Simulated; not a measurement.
# BHBr+ (quintet): correlated methods under varied settings

Aim: run BHBr+ (quintet) at one geometry under a spread of methods and options, and see what each costs and gives.

Program: an electronic-structure code, Gaussian basis. Level of theory: the settings change from run to run. These are calculated values, not measurements.

35 further runs of the same task are left out: 6 for a known fault of the program, 12 that didn't finish, 17 set aside as unsound or not needed. Runs told in other sessions of the task aren't counted.

### 1 The geometry

The geometry is a PBE0/def2-TZVP stationary point (not a proven minimum) of the parent state, kept for this charge and spin. No spin-orbit coupling is included. The filled d shell of Br may be among the frozen orbitals whatever the setting's name suggests.

3 atoms, charge 1, spin multiplicity 5.

Atoms are counted from 1 here; the program's logs count them from 0.

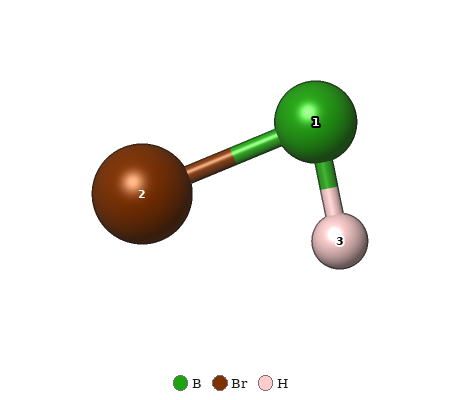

The geometry (boron green, bromine brown, hydrogen pink); atoms are numbered from 1 in the order of the file.

Coordinates:

```xyz
3
charge 1, multiplicity 5
B     0.00000   -0.18812    1.71511
Br    0.00000    0.01176   -0.25222
H     0.00000    1.08564    1.59847
```

### 2 MP2 on UHF/cc-pVDZ

in.yaml

```yaml
crystal:
  periodic: [false, false, false]
  atoms:
    - {symbol: B, position_ang: [0.000000, -0.188124, 1.715115]}
    - {symbol: Br, position_ang: [0.000000, 0.011759, -0.252218]}
    - {symbol: H, position_ang: [0.000000, 1.085637, 1.598465]}
basis:
  gaussian: {orbitals: cc-pVDZ}
total_charge: 1
magnetization: {spin_polarized: true, initial_magnetization: 4}
correlation: {method: mp2, electrons: outside_noble_gas}
output: {forces: true}
```

On the command line:

```sh
$ dft run in.yaml --threads 1 --pin off --events-out ev --progress --plain --max-ram 2393MiB
```

Output:

```text
Functional definition: HF
  name "HF"
  cite "Fock, Z. Phys. 61, 126 (1930) doi:10.1007/BF01340294"
  parent pbe
  exchange = exact_x
  correlation = 0
492 factors; integrals over basis functions are off by at most 9.5e-4 eV
mean field evaluation 1: about -70667.7123 eV, gradient 1.1e1 eV
mean field evaluation 2: about -70667.7698 eV, gradient 1.1e1 eV
mean field evaluation 4: about -70669.4247 eV, gradient 2.4e0 eV
mean field evaluation 8: about -70669.6105 eV, gradient 3.9e-1 eV
mean field evaluation 16: about -70668.5696 eV, gradient 7.3e0 eV
mean field evaluation 32: about -70669.2698 eV, gradient 4.0e0 eV
mean field -70669.62138249 eV, -2597.0606842168 hartree, gradient 9.9e-6 eV, S^2 6.014514; 6 other end points of the search recorded, 0 dependent functions left out
15 core orbitals not correlated: weight in the atoms' cores, before any rotation towards them, 1.000 or more for the frozen orbitals, at most 0.000 for the correlated occupied ones
reference -70669.62138249 eV, -2597.0606842168 hartree; 7, 3 occupied and 24, 28 virtual orbitals, 492 factors
second order -3.57674324 eV of doubles, -0.00000000 eV of singles
the calculation of the forces begins
Total energy: -70673.19812574 eV, -2597.1921271066 hartree
Atom 0 at     0.000000    -0.188124     1.715115 Å, force    -0.000000    -1.198514     2.142195 eV/Å
Atom 1 at     0.000000     0.011759    -0.252218 Å, force     0.000000     0.260901    -1.961111 eV/Å
Atom 2 at     0.000000     1.085637     1.598465 Å, force    -0.000000     0.937613    -0.181084 eV/Å
Dipole moment:     0.000000     0.222362     0.119517 e Å
```

It took 1.6 s on 1 thread of INTEL XEON PLATINUM 8581C at 2.10GHz, shared host.

From the report: ⟨S²⟩ of the determinant 6.015 (pure quintet: 6.00).

### 3 CCSDT on ROHF/cc-pVDZ

Edit in.yaml of step 2 so:

```diff
@@ -9,4 +9,4 @@
 total_charge: 1
-magnetization: {spin_polarized: true, initial_magnetization: 4}
-correlation: {method: mp2, electrons: outside_noble_gas}
-output: {forces: true}
+magnetization: {spin_polarized: false, initial_magnetization: 4}
+correlation: {method: ccsdt, electrons: outside_noble_gas}
+scf: {omitted_lower_state_checks: [cluster_reference]}
```

The command is unchanged.

Output, shortened:

```text
Functional definition: HF
  name "HF"
  cite "Fock, Z. Phys. 61, 126 (1930) doi:10.1007/BF01340294"
  parent pbe
[...]
877 factors; integrals over basis functions are off by at most 2.1e-7 eV
[...]
mean field -70669.43436531 eV, -2597.0538114622 hartree, gradient 7.8e-6 eV, S^2 6.000000; 6 other end points of the search recorded, 0 dependent functions left out
15 core orbitals not correlated: weight in the atoms' cores, before any rotation towards them, 1.000 or more for the frozen orbitals, at most 0.000 for the correlated occupied ones
reference -70669.43436531 eV, -2597.0538114622 hartree; 7, 3 occupied and 24, 28 virtual orbitals, 877 factors
second order -3.65501948 eV of doubles, -0.12223609 eV of singles
cycle   1  -4.24242628 eV  change   -4.6e-1 eV  update   6.7e-2
[...]
cycle  19  -4.60393524 eV  change   -4.4e-7 eV  update   4.1e-7
Total energy: -70674.03830055 eV, -2597.2230029614 hartree
Checks for a lower state left out: cluster_reference
```

Wall time 4.6 s (1 thread of INTEL XEON PLATINUM 8581C at 2.10GHz, shared host).

From the report: correlation -4.6039 eV; T1 0.034; largest double amplitude 0.05.

### 4 CCSD(T) on ROHF/cc-pVDZ

in.yaml

```yaml
crystal:
  periodic: [false, false, false]
  atoms:
    - {symbol: B, position_ang: [0.000000, -0.188124, 1.715115]}
    - {symbol: Br, position_ang: [0.000000, 0.011759, -0.252218]}
    - {symbol: H, position_ang: [0.000000, 1.085637, 1.598465]}
basis:
  gaussian: {orbitals: cc-pVDZ, fitting: {mean_field: def2-universal-jkfit}}
total_charge: 1
magnetization: {spin_polarized: false, initial_magnetization: 4}
correlation: {method: ccsd_t, electrons: outside_noble_gas}
scf: {lower_state_search: light}
```

Same command.

Output, shortened:

```text
Functional definition: HF
  name "HF"
  cite "Fock, Z. Phys. 61, 126 (1930) doi:10.1007/BF01340294"
  parent pbe
[...]
359 factors; integrals over basis functions are off by at most 3.4e-1 eV
[...]
mean field -70669.43223929 eV, -2597.0537333324 hartree, gradient 1.4e-6 eV, S^2 6.000000; 7 other end points of the search recorded, 0 dependent functions left out
determinant -70669.43223929 eV, -2597.0537333324 hartree, with singles and doubles -70673.89856502 eV, -2597.2178677754 hartree
determinant -70668.98595186 eV, -2597.0373325718 hartree, with singles and doubles -70673.35694315 eV, -2597.1979635389 hartree
determinant -70665.95999239 eV, -2596.9261306123 hartree, with singles and doubles -70670.52347992 eV, -2597.0938356856 hartree
determinant -70669.43223929 eV, -2597.0537333324 hartree, with singles and doubles -70673.89927485 eV, -2597.2178938614 hartree
determinant -70668.98595186 eV, -2597.0373325718 hartree, with singles and doubles -70673.35749406 eV, -2597.1979837846 hartree
[...]
15 core orbitals not correlated: weight in the atoms' cores, before any rotation towards them, 1.000 or more for the frozen orbitals, at most 0.000 for the correlated occupied ones
reference -70669.43223929 eV, -2597.0537333324 hartree; 7, 3 occupied and 24, 28 virtual orbitals, 359 factors
second order -3.65454975 eV of doubles, -0.12226544 eV of singles
cycle   1  -4.46703622 eV  change   -6.6e-7 eV  update   1.3e-6
perturbative correction -0.11453825 eV, -0.0042092031 hartree
Total energy: -70674.01381377 eV, -2597.2221030889 hartree
```

Run time: 2.8 s. Hardware: 1 thread of INTEL XEON PLATINUM 8581C at 2.10GHz, shared host.

From the report: correlation -4.5816 eV; T1 0.033; largest double amplitude 0.04.

### 5 BCCD(T) on UHF/cc-pVDZ

in.yaml

```yaml
crystal:
  periodic: [false, false, false]
  atoms:
    - {symbol: B, position_ang: [0.000000, -0.188124, 1.715115]}
    - {symbol: Br, position_ang: [0.000000, 0.011759, -0.252218]}
    - {symbol: H, position_ang: [0.000000, 1.085637, 1.598465]}
basis:
  gaussian: {orbitals: cc-pVDZ}
total_charge: 1
magnetization: {spin_polarized: true, initial_magnetization: 4}
correlation: {method: bccd_t, electrons: outside_noble_gas}
output: {forces: true}
```

The command is unchanged.

Output, shortened:

```text
Functional definition: HF
  name "HF"
  cite "Fock, Z. Phys. 61, 126 (1930) doi:10.1007/BF01340294"
  parent pbe
[...]
492 factors; integrals over basis functions are off by at most 9.5e-4 eV
[...]
mean field -70669.62138249 eV, -2597.0606842168 hartree, gradient 9.9e-6 eV, S^2 6.014514; 8 other end points of the search recorded, 0 dependent functions left out
determinant -70669.62138249 eV, -2597.0606842168 hartree, with singles and doubles -70673.91023148 eV, -2597.2182965100 hartree
determinant -70669.15100185 eV, -2597.0433980468 hartree, with singles and doubles -70673.36741253 eV, -2597.1983482816 hartree
determinant -70666.64246042 eV, -2596.9512108498 hartree, with singles and doubles -70671.03297385 eV, -2597.1125592423 hartree
determinant -70666.17570096 eV, -2596.9340577560 hartree, with singles and doubles -70670.53583806 eV, -2597.0942898390 hartree
[...]
15 core orbitals not correlated: weight in the atoms' cores, before any rotation towards them, 1.000 or more for the frozen orbitals, at most 0.000 for the correlated occupied ones
reference -70669.62138249 eV, -2597.0606842168 hartree; 7, 3 occupied and 24, 28 virtual orbitals, 492 factors
second order -3.57674324 eV of doubles, -0.00000000 eV of singles
cycle   1  -4.28811615 eV  change    1.4e-3 eV  update   1.1e-2
[...]
cycle  14  -4.28468715 eV  change   -9.6e-8 eV  update   1.3e-7
perturbative correction -0.11418131 eV, -0.0041960857 hartree
[...]
Total energy: -70674.02025095 eV, -2597.2223396511 hartree
Atom 0 at     0.000000    -0.188124     1.715115 Å, force    -0.000000    -1.186059     2.208958 eV/Å
Atom 1 at     0.000000     0.011759    -0.252218 Å, force     0.000000     0.203647    -2.140323 eV/Å
Atom 2 at     0.000000     1.085637     1.598465 Å, force     0.000000     0.982412    -0.068636 eV/Å
Dipole moment:    -0.000000     0.213931     0.086608 e Å
```

It took 5.5 s on 1 thread of INTEL XEON PLATINUM 8581C at 2.10GHz, shared host.

From the report: ⟨S²⟩ of the determinant 6.015 (pure quintet: 6.00); correlation -4.3989 eV; largest double amplitude 0.04.

### 6 BCCD/cc-pVDZ

Edit in.yaml of step 5 so:

```diff
@@ -10,3 +10,4 @@
 magnetization: {spin_polarized: true, initial_magnetization: 4}
-correlation: {method: bccd_t, electrons: outside_noble_gas}
-output: {forces: true}
+hamiltonian: {xc: {name: r2SCAN}, pseudopotentials: {relativity: scalar}}
+correlation: {method: bccd, electrons: outside_noble_gas, diis_vectors: 4}
+scf: {omitted_lower_state_checks: [cluster_reference]}
```

The command is unchanged.

Output, shortened:

```text
Functional definition: r2SCAN
  name "r2SCAN"
  cite "Furness, Kaplan, Ning, Perdew & Sun, J. Phys. Chem. Lett. 11, 8208 (2020) doi:10.1021/acs.jpclett.0c02405"
  cite "Furness, Kaplan, Ning, Perdew & Sun, J. Phys. Chem. Lett. 11, 9248 (2020) doi:10.1021/acs.jpclett.0c03077"
  parent r2scan
[...]
492 factors; integrals over basis functions are off by at most 9.5e-4 eV
[...]
mean field -71390.40943195 eV, -2623.5491564666 hartree, gradient 1.8e-6 eV, S^2 6.005990; 6 other end points of the search recorded, 0 dependent functions left out
15 core orbitals not correlated: weight in the atoms' cores, before any rotation towards them, 1.000 or more for the frozen orbitals, at most 0.000 for the correlated occupied ones
reference -71340.40811198 eV, -2621.7116418497 hartree; 7, 3 occupied and 24, 28 virtual orbitals, 492 factors
second order -3.75202762 eV of doubles, -0.14700621 eV of singles
cycle   1  -4.30344928 eV  change   -4.1e-1 eV  update   5.0e-2
[...]
cycle  12  -4.46395082 eV  change   -7.8e-8 eV  update   1.0e-5
Total energy: -71344.87206279 eV, -2621.8756890165 hartree
Relativity: scalar
Checks for a lower state left out: cluster_reference
```

It took 6 s on 1 thread of INTEL XEON PLATINUM 8581C at 2.10GHz, shared host.

From the report: ⟨S²⟩ of the determinant 6.006 (pure quintet: 6.00); correlation -4.4640 eV; largest double amplitude 0.04.

[end of part 1 of 2]

Hardware for the timed runs behind this: one thread of Intel Xeon Platinum 8581C. The machines were shared, and the program was a development build.
